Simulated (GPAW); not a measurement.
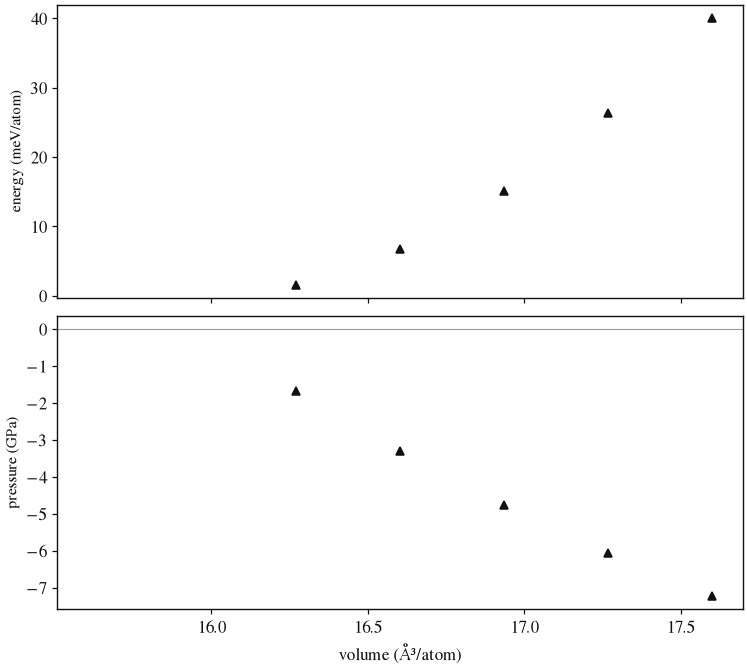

The figure shows the energy and pressure against volume for Al, space group Fm-3m (No. 225).

The given structure:
```cif
data_structure
_symmetry_space_group_name_H-M 'P 1'
_symmetry_Int_Tables_number 1
_cell_length_a 2.8635
_cell_length_b 2.8635
_cell_length_c 2.8635
_cell_angle_alpha 60.000
_cell_angle_beta 60.000
_cell_angle_gamma 60.000
_cell_volume 16.60
loop_
_atom_site_label
_atom_site_type_symbol
_atom_site_fract_x
_atom_site_fract_y
_atom_site_fract_z
_atom_site_occupancy
Al1 Al 0.00000 0.00000 0.00000 1
```

Method: PAW DFT in plane waves, on a grid or in atomic orbitals, no spin polarisation; energies at scaled volumes of the given cell, shape and fractions fixed, counted from the fit's minimum, third-order Birch-Murnaghan fit (GPAW 26.7.0). Level: r2SCAN.

k mesh 11×11×11; occupations Fermi–Dirac; smearing width 0.05 eV; potentials GPAW PAW data sets (gpaw data 1.2.1); wave cutoff 600 eV; program settings basis pw.

The points at volume 15.61 Å³/atom and 15.94 Å³/atom are left out of the plot. What values does the calculation give there?

| volume (Å³/atom) | energy (meV/atom) | pressure (GPa) |
| --- | --- | --- |
| 15.61 | 2.39 | 2.17 |
| 15.94 | 0.01 | 0.15 |

Note: the fit and the printed pressures don't fully agree, or the minimum lies near the end of the range.

Run time: the r2SCAN equation of state behind this took 1.9 min of wall time on one thread of Intel Xeon Platinum 8488C (Sapphire Rapids). The host was shared with other jobs.
